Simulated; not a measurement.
# From density of states to photoemission: TiSi₂

TiSi₂ (space group Cmcm, No. 63), a = 3.530 Å, b = 13.519 Å and c = 3.565 Å. Calculated with the PBE functional (a plane-wave cutoff of 420 eV and 10 × 10 × 10 k-points); the density of states was taken on 14 × 14 × 14 k-points. Each shell's density of states is weighted with its atomic cross section and its angular factor (unpolarised light, analyser at 45°) and broadened (Gaussian of 0.35 eV, Lorentzian of 0.05 eV).

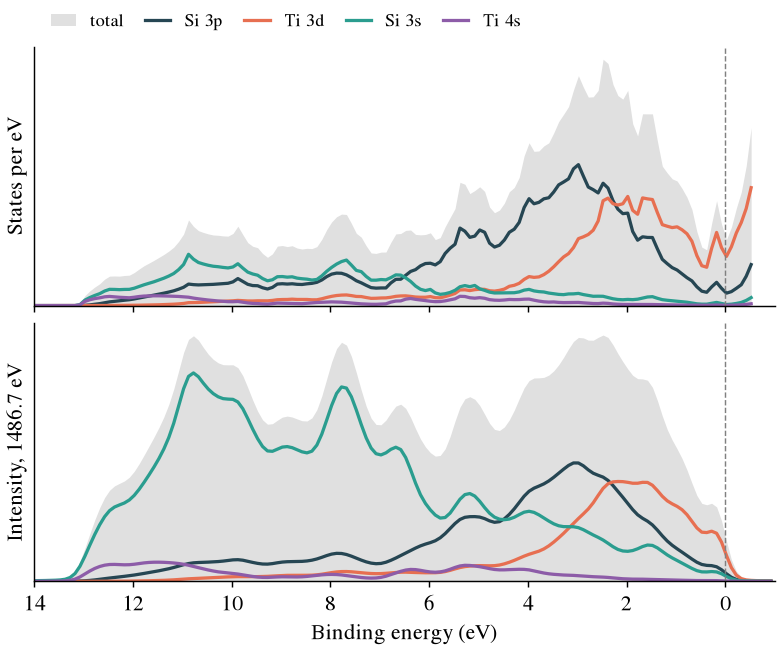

Of the filled states in the plot 20 % are Si 3s, but they give 55 % of the intensity that these states yield at 1486.7 eV, since their cross section per electron is the larger one. In the plot the spectrum peaks at 2.5 eV (a mix, Si 3p first with 42 %), 5.2 eV (Si 3s, 48 %), 6.6 eV (Si 3s, 74 %), 7.8 eV (Si 3s, 81 %) and 10.8 eV (Si 3s, 85 %).

The levels are Kohn–Sham ones, so measured peaks can lie elsewhere, and satellites and background are missing. Whether TiSi₂ takes this structure at room conditions isn't tested here.

Cost of the run (SCF, states at listed k-points, bands and DOS, PBE, TiSi2, 6 atoms, k-mesh 10×10×10, cutoff 420 eV, dense mesh 14×14×14): 9.8 s of wall time on 4 threads of Intel Xeon 6975P-C (Granite Rapids), shared host.
